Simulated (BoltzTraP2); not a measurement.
# GeS: S against the chemical potential

GeS (space group Pnma, No. 62); a = 10.481 Å, b = 3.646 Å and c = 4.299 Å. Bands from the unnamed code with PBE, interpolated and summed by BoltzTraP2 with a constant relaxation time.

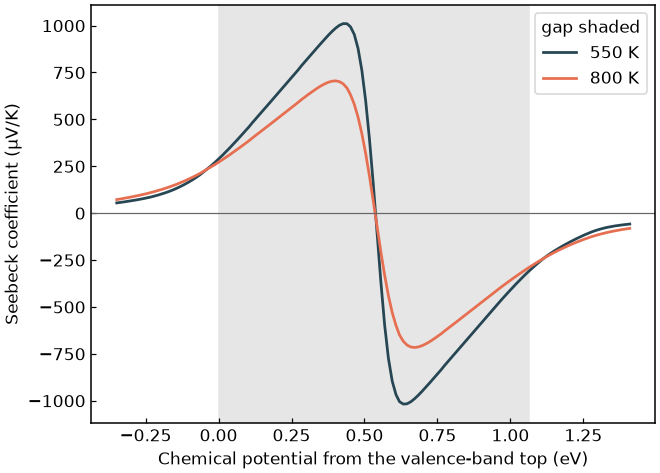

At 550 K S reaches 1011 µV/K on the hole side of the gap and −1018 µV/K on the electron side. It passes through zero at 0.54 eV, where the parts of holes and electrons cancel, close to the middle of the gap. The rule of Goldsmid and Sharp, E_g ≈ 2e|S|T at the largest |S|, gives 1.12 eV; the gap of these bands is 1.06 eV. PBE tends to make gaps too small, and the peaks with them. The bands have no spin–orbit coupling, which in a crystal with Ge shifts and splits the band edges somewhat.

Values given without a source come from calculations.

Wall times in the study that this comes from, which may hold more runs than are used here (PBE, GeS, 8 atoms), all on 4 threads of Arm Neoverse V2, shared host:

| program | run | k-mesh | cutoff | dense mesh | wall time |
| --- | --- | --- | --- | --- | --- |
| unnamed code | relaxation of atoms | 4×8×6 | 420 eV | – | 34 s |
| unnamed code | SCF, dense-mesh levels and bands, from a saved state | 4×8×6 | 420 eV | 6×14×12 | 26 s |
| BoltzTraP2 | BoltzTraP2 interpolation and integration | – | – | 6×14×12 | 4.6 s |
